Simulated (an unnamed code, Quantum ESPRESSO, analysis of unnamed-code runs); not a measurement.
# Where V_Li puts its levels in Li2O (Fm-3m)

At which Fermi levels does V_Li in Li2O (Fm-3m) change its charge? Model: a cell of 81 host atoms with 1 Li taken out.

Method: plane-wave PAW DFT, PBEsol, in the unnamed code.

## 1. Starting point

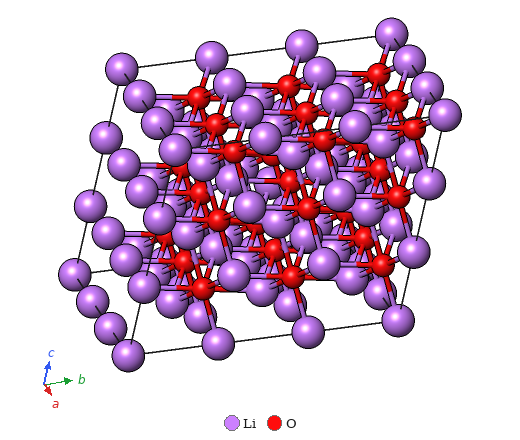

The starting structure, seen slightly off an axis (lithium purple, oxygen red). Bonds to atoms that aren't drawn are left out. Some periodic images of atoms are drawn too.

The cell holds 80 atoms: 53 Li and 27 O. Cell: a = 9.719 Å, b = 9.719 Å, c = 9.719 Å, α = 60.0°, β = 60.0°, γ = 60.0°. It derives from Li2O (space group Fm-3m). Nearest the centre at fractional (0.250, 0.583, 0.583): O53 at 1.98 Å, O26 at 1.98 Å, O44 at 1.98 Å, O50 at 1.98 Å, Li25 at 2.29 Å, Li40 at 2.29 Å, Li16 at 2.29 Å, Li22 at 2.29 Å.

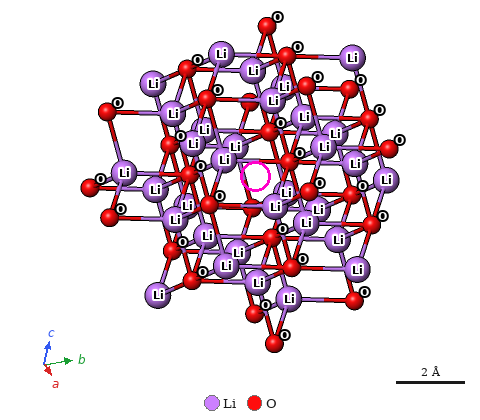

The atoms within 5 Å of the centre. A ring marks the centre wherever it is empty.

Coordinates:

```xyz
80
Lattice="0.0000 6.8726 6.8726 6.8726 0.0000 6.8726 6.8726 6.8726 0.0000" Properties=species:S:1:pos:R:3 pbc="T T T"
Li    3.4363    3.4363    3.4363
Li    1.1454    1.1454    1.1454
O     0.0000    0.0000    0.0000
Li    5.7272    5.7272    3.4363
Li    3.4363    3.4363    1.1454
O     2.2909    2.2909    0.0000
Li    8.0180    8.0180    3.4363
Li    5.7272    5.7272    1.1454
O     4.5817    4.5817    0.0000
Li    5.7272    3.4363    5.7272
Li    3.4363    1.1454    3.4363
O     2.2909    0.0000    2.2909
Li    5.7272    3.4363    3.4363
O     4.5817    2.2909    2.2909
Li   10.3089    8.0180    5.7272
Li    8.0180    5.7272    3.4363
O     6.8726    4.5817    2.2909
Li    8.0180    3.4363    8.0180
Li    5.7272    1.1454    5.7272
O     4.5817    0.0000    4.5817
Li   10.3089    5.7272    8.0180
Li    8.0180    3.4363    5.7272
O     6.8726    2.2909    4.5817
Li   12.5997    8.0180    8.0180
Li   10.3089    5.7272    5.7272
O     9.1634    4.5817    4.5817
Li    3.4363    5.7272    5.7272
Li    1.1454    3.4363    3.4363
O     0.0000    2.2909    2.2909
Li    5.7272    8.0180    5.7272
Li    3.4363    5.7272    3.4363
O     2.2909    4.5817    2.2909
Li    8.0180   10.3089    5.7272
Li    5.7272    8.0180    3.4363
O     4.5817    6.8726    2.2909
Li    5.7272    5.7272    8.0180
Li    3.4363    3.4363    5.7272
O     2.2909    2.2909    4.5817
Li    8.0180    8.0180    8.0180
Li    5.7272    5.7272    5.7272
O     4.5817    4.5817    4.5817
Li   10.3089   10.3089    8.0180
Li    8.0180    8.0180    5.7272
O     6.8726    6.8726    4.5817
Li    8.0180    5.7272   10.3089
Li    5.7272    3.4363    8.0180
O     4.5817    2.2909    6.8726
Li   10.3089    8.0180   10.3089
Li    8.0180    5.7272    8.0180
O     6.8726    4.5817    6.8726
Li   12.5997   10.3089   10.3089
Li   10.3089    8.0180    8.0180
O     9.1634    6.8726    6.8726
Li    3.4363    8.0180    8.0180
Li    1.1454    5.7272    5.7272
O     0.0000    4.5817    4.5817
Li    5.7272   10.3089    8.0180
Li    3.4363    8.0180    5.7272
O     2.2909    6.8726    4.5817
Li    8.0180   12.5997    8.0180
Li    5.7272   10.3089    5.7272
O     4.5817    9.1634    4.5817
Li    5.7272    8.0180   10.3089
Li    3.4363    5.7272    8.0180
O     2.2909    4.5817    6.8726
Li    8.0180   10.3089   10.3089
Li    5.7272    8.0180    8.0180
O     4.5817    6.8726    6.8726
Li   10.3089   12.5997   10.3089
Li    8.0180   10.3089    8.0180
O     6.8726    9.1634    6.8726
Li    8.0180    8.0180   12.5997
Li    5.7272    5.7272   10.3089
O     4.5817    4.5817    9.1634
Li   10.3089   10.3089   12.5997
Li    8.0180    8.0180   10.3089
O     6.8726    6.8726    9.1634
Li   12.5997   12.5997   12.5997
Li   10.3089   10.3089   10.3089
O     9.1634    9.1634    9.1634
```

The host's dielectric constants go in as inputs: 2.94 for the electrons alone, 7.43 with the ions, from a response run on this crystal (DFPT, PBEsol, ph.x of Quantum ESPRESSO) at that run's own cell.

The cell's shortest repeat is 9.7 Å.

## 2. The unnamed code: the charge states

Each charge needs its own total energy at its own relaxed structure. The first state starts from small random displacements of the atoms near the defect, and the others from the structure of a charge already relaxed. A uniform background keeps charged cells neutral.

Method: plane-wave PAW DFT, PBEsol. One state in full; the table below says how the others differ.

The input, input.yaml:

```yaml
crystal:
  lattice:
    - [0.0, 6.8725859232, 6.8725859232]
    - [6.8725859232, 0.0, 6.8725859232]
    - [6.8725859232, 6.8725859232, 0.0]
  atoms:
    - { symbol: Li, position: [0.25, 0.25, 0.25] }
    - { symbol: Li, position: [0.0833333333, 0.0833333333, 0.0833333333] }
[... 13 atom lines left out ...]
    - { symbol: Li, position: [0.0857274575, 0.4160275697, 0.7538790288] }
[... 5 atom lines left out ...]
    - { symbol: Li, position: [0.0783409521, 0.7506001285, 0.421862773] }
[... 2 atom lines left out ...]
    - { symbol: Li, position: [0.079516729, 0.7476167413, 0.7556945592] }
    - { symbol: O, position: [0.0029224029, 0.6660891182, 0.6609496518] }
[... 3 atom lines left out ...]
    - { symbol: Li, position: [0.5772061621, 0.2518734544, 0.584270525] }
[... 8 atom lines left out ...]
    - { symbol: Li, position: [0.5826394864, 0.5820747587, 0.5793619024] }
    - { symbol: Li, position: [0.4175983997, 0.4107204, 0.4206110729] }
[... 2 atom lines left out ...]
    - { symbol: Li, position: [0.4143234881, 0.4137983319, 0.7490258153] }
    - { symbol: O, position: [0.3305491859, 0.3292587992, 0.6716859232] }
[... 4 atom lines left out ...]
    - { symbol: Li, position: [0.4203890322, 0.7529323051, 0.4112981323] }
    - { symbol: O, position: [0.3356280669, 0.6697056786, 0.3341452471] }
[... 2 atom lines left out ...]
    - { symbol: O, position: [0.3365708837, 0.670499702, 0.664305947] }
[... 26 atom lines left out ...]
    - { symbol: O, position: [0.6666666667, 0.6666666667, 0.6666666667] }
total_charge: -1
basis:
  ecutwfc: 420
  xc_grid: 2
hamiltonian:
  xc: pbesol
  pseudopotentials: { kind: paw, paw: { folder: soft_1 }, xc_functional: pbe }
kpoints:
  mp_grid: { grid: [1, 1, 1], shift: [0.25, 0.25, 0.25] }
scf:
  occupations: { method: fixed }
  max_iter: 100
output:
  forces: true
  eigenvalues: unsolved
  write_density: true
  write_potential: true
  volumetric_format: npy
relax:
  f_tol: 0.02
  max_steps: 70
```

Command:

```
$ dft run input.yaml --threads 4 --pin off --max-ram 16015MiB --backend cpu --events-out ev --progress --plain --runs-dir out
```

Numbers of over 12 decimals in the logs are rounded to 6 here.

The program printed:

```text
[... repeated set-up lines and file paths are left out, and long positions are rounded to six places ...]
settings of this run that can trade accuracy for cost: output.eigenvalues: unsolved. Do not mix this run's numbers with those of runs without the same settings; the input reference describes each key
The last accepted step is kept in <dir> (removed where the run ends without a failure and the disk answers)
Engine: dft, x86_64-unknown-linux-gnu
Pseudopotentials: kind: paw
Pseudopotential: Li, paw, valence charge 3, recommended cutoff 420 eV (normal), soft_1/Li.paw
Pseudopotential: O, paw, valence charge 6, recommended cutoff 420 eV (normal), soft_1/O.paw
Functional definition: PBEsol
  exchange = pbesol_x
  correlation = pbesol_c
Crystal: 80 atoms, lattice volume = 649.218 Å³
Basis set: ecut = 420 eV, 12627 PW (Γ), exchange–correlation on 144×144×144 points (8 copies of the dense FFT grid, shifted against one another)
Bands: 241, of which v1, the nominal top of the filled ones, is band 161 counted from 1 (160 counted from 0)
Symmetry: 1 space group operations
Space group: P1 (ITA 1), of the structure as read, at distance tolerance 8.7e-5 Å
k-points: 1
Non-local potential: Li, projectors of the file, l = 0: 3, l = 1: 2, l = 2: 1
Non-local potential: O, projectors of the file, l = 0: 2, l = 1: 2, l = 2: 1
PAW form: soft (Blöchl's): semilocal exchange-correlation on the pseudo side does not see the compensation charge
PAW frozen core: O, regenerated for the run's functional, and the local potential with it (the file was generated under x = pbe(κ = 0.804, μ = 0.219515), c = pbe(β = 0.066725))
[...]
atom  40  Li    -0.00342837     0.00004097     0.00081616
  [... 2 atoms left out ...]
  atom  43  Li     0.00142767    -0.00045677    -0.00076976
  atom  44  O      0.00508176    -0.00486892     0.00444738
  [... 4 atoms left out ...]
  atom  49  Li     0.00128709    -0.00225798     0.00581855
  atom  50  O      0.00429096     0.00321781    -0.00602999
  [... 2 atoms left out ...]
  atom  53  O     -0.00559031    -0.00307706    -0.00456655
  [... 27 atoms left out ...]
  max |Σ_I F_I| component: 1.57e-5 eV/Å
--- Band table (eV) ---
  k-point 0: bands = ["-39.4571", "-39.4159", "-39.4063", "-39.4060", [... 233 left out ...] "16.1617", "16.2247", "16.2743", "16.3115"]
--- Relaxed structure (5 steps of the walk, 5 accepted, 0 SCFs on fresh bases) ---
  F+E_penalty+E_count = -25977.14809696 eV   max|allowed force component| = 9.102e-3 eV/Å
  atoms:
    - { symbol: Li, position: [0.247179, 0.250671, 0.251005] }
    - { symbol: Li, position: [0.082637, 0.083968, 0.084321] }
[...]
- { symbol: Li, position: [0.100929, 0.433936, 0.732993] }
[...]
- { symbol: Li, position: [0.100807, 0.732639, 0.434270] }
[...]
- { symbol: Li, position: [0.100450, 0.732795, 0.733310] }
    - { symbol: O, position: [-0.015362, 0.671597, 0.672119] }
[...]
- { symbol: Li, position: [0.399402, 0.433956, 0.434430] }
    [... 2 atoms left out ...]
    - { symbol: Li, position: [0.400176, 0.433178, 0.733449] }
    - { symbol: O, position: [0.338576, 0.317670, 0.672053] }
    [... 4 atoms left out ...]
    - { symbol: Li, position: [0.399918, 0.732864, 0.433846] }
    - { symbol: O, position: [0.338560, 0.671604, 0.318152] }
    [... 2 atoms left out ...]
    - { symbol: O, position: [0.338507, 0.671551, 0.671998] }
    [... 27 atoms left out ...]
settings of this run that can trade accuracy for cost: output.eigenvalues: unsolved. Do not mix this run's numbers with those of runs without the same settings; the input reference describes each key
[key lines of the parts left out:]
SCF converged after 3 iterations
Free energy (F): -25977.148097 eV
Fermi energy:    2.844093 eV
```

Run time: 33 s. Hardware: 4 threads of Intel Xeon Platinum 8488C (Sapphire Rapids), shared host; peak memory 1.1 GiB.

The runs, on 4 threads of Intel Xeon Platinum 8488C (Sapphire Rapids), shared host:

```csv
charge,moment held (μB),k-points,occupations,outcome,force calls,largest force component (eV/Å),time
−1,no spin,"one point at (¼, ¼, ¼)",fixed,converged,5,0.0091,33 s
+1,no spin,"one point at (¼, ¼, ¼)",fixed,not converged,-,-,34 s
+1,no spin,"one point at (¼, ¼, ¼)",0.01 eV wide,converged,3,0.011,25 s
+1,2,"one point at (¼, ¼, ¼)",fixed,converged,2,0.016,43 s
0,1,"one point at (¼, ¼, ¼)",fixed,converged,4,0.0093,1.7 min
```

## 3. Corrections and levels

A charged cell interacts with its periodic copies and the background. The energy of a point charge, screened by the host's static dielectric constant, removes the leading part. The potential at far atoms (Gaussian weight of 0.7 Å), less the host's and less the model's, gives a shift, which enters times the charge.

The host is the defect-free supercell at the same k-points; band edges come from the unit cell, dense mesh. Chemical potentials: Li (bcc) and O (O2 molecule), in the same program.

unnamed code, by state, in eV:

```csv
charge,moment (μB),"energy over the host, electrons at the valence top",point-charge term,shift at far sites,its spread,correction
−1,0,206.475,0.323,-0.046,0.083,0.369
+1,0,206.750,0.323,-0.264,0.059,0.060
+1,2,206.692,0.323,-0.260,0.063,0.064
0,1,206.568,0.000,-0.153,0.072,0.000
```

Potentials at atomic sites for charge −1, some of the atoms:

```csv
atom,"distance from the model charge, at the starting site (Å)",potential less the host's (eV),point-charge model (eV)
Li22,2.050,0.294,0.325
Li43,2.064,0.289,0.319
Li21,3.246,-0.065,0.018
Li36,3.247,-0.067,0.018
Li69,3.250,-0.067,0.018
O32,3.793,-0.022,-0.047
O12,3.795,-0.022,-0.047
Li5,3.943,-0.126,-0.057
Li34,4.000,-0.129,-0.061
Li27,4.504,-0.027,-0.105
O74,4.992,-0.185,-0.090
Li19,5.119,-0.174,-0.102
Li31,5.121,-0.173,-0.102
Li61,5.123,-0.175,-0.103
Li57,5.610,-0.171,-0.109
O59,5.946,-0.036,-0.133
```

Levels between the charges obtained, the lowest state of each, in eV from the valence top:

```csv
level,corrected,uncorrected
(+1/0),-0.187,-0.124
(0/−1),0.275,-0.094
```

Limit set by the element alone; other compounds of these elements are not counted. Chemical potentials from the elements' reference states: Li 0.00 eV, O -5.60 eV. Formation energy by charge state (Li-rich; gap 4.88 eV):

```csv
charge,at valence top (eV),at conduction bottom (eV),correction included (eV)
+1,3.76,8.63,0.06
0,3.57,3.57,0.00
−1,3.84,-1.03,0.37
```

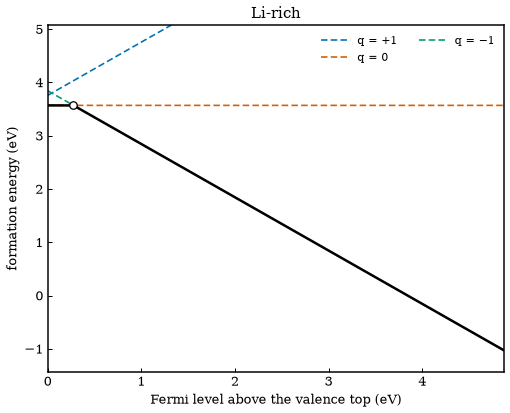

Formation energy against Fermi level; the thick line follows the lowest charge state and circles mark the transition levels.

Limit set by the element alone; other compounds of these elements are not counted. Chemical potentials from the elements' reference states: O 0.00 eV, Li -2.80 eV. Formation energies (O-rich), with the Fermi level at the valence top and at the conduction bottom (gap 4.88 eV):

```csv
charge,at valence top (eV),at conduction bottom (eV),correction included (eV)
+1,0.96,5.83,0.06
0,0.77,0.77,0.00
−1,1.05,-3.83,0.37
```

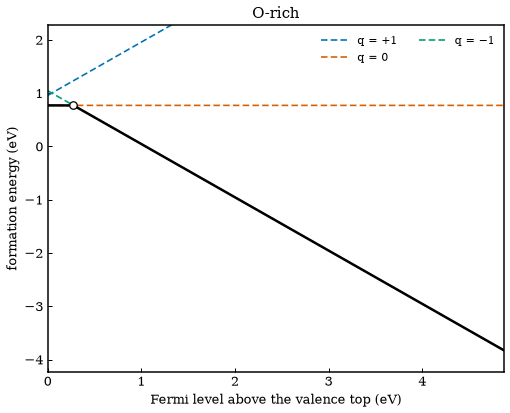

Formation energy against Fermi level; the thick line follows the lowest charge state and circles mark the transition levels.

## 4. Outcome

| Property | Result |
| --- | --- |
| gap of the host | 4.88 eV |
| formation energy at charge minus 1, Fermi level at the valence top, the exchanged atoms from their elements | 3.84 eV |

With the unnamed code, V_Li has (0/−1) at 0.28 eV from the valence top, in doubt (see the remarks), in a gap of 4.88 eV (charges −1 to +1 were run). The largest correction, 0.369 eV at charge −1, is 0.323 eV from the point charge and 0.046 eV from the shift. Of the steps between neighbouring charges, (+1/0) (-0.19 eV) lies outside the gap. Where such a step puts a carrier into a host band, it costs more at these k-points than at the band edge (no band-filling term is applied), and its value means little; where the carrier stays bound, the too small gap or a large relaxation puts the step outside. (0/−1) stands at 0.28 eV corrected and at 0.06 eV with the shift of the neutral cell alone; the second value is within 0.25 eV of a band edge or past it. The correction assumes a bound carrier. At charge 0 and +1 the lowest empty level stands within 0.1 eV of the host's valence top or under it, so that hole isn't clearly bound. Under Li-rich conditions the lowest formation energy of the charges run is negative for Fermi levels from 3.85 to 4.88 eV. Under O-rich conditions the lowest formation energy of the charges run is negative for Fermi levels from 1.05 to 4.88 eV. Where the chemical potentials rest on the O2 molecule, as in the limit rich in that element, it is taken at 0 K, with no correction of the binding and no zero-point energy. Limits: one k-point off the zone centre stands for the whole zone; the host was not tested for a distortion of lower energy; PBEsol makes the gap too small and tends to spread out bound carriers.

[Logs are printed without paths, hosts, clocks, repeated set-up lines and the standing remarks that a program may print on its own settings, such as how far it seeks lower states.]

[Hosts, paths, dates, database ids (printed as entryN), source tags and the programs' standing remarks are cut or masked in the printed files.]

[Where a table of states has a column of steps, it counts the stored structures, which are thinned; the runs took as many ionic steps or more.]

[For some hosts the program warned that the k-mesh of the response run may be too coarse for force constants and the static dielectric constant; such warnings are not shown here.]

[This study's Quantum ESPRESSO runs used version 7.5.]
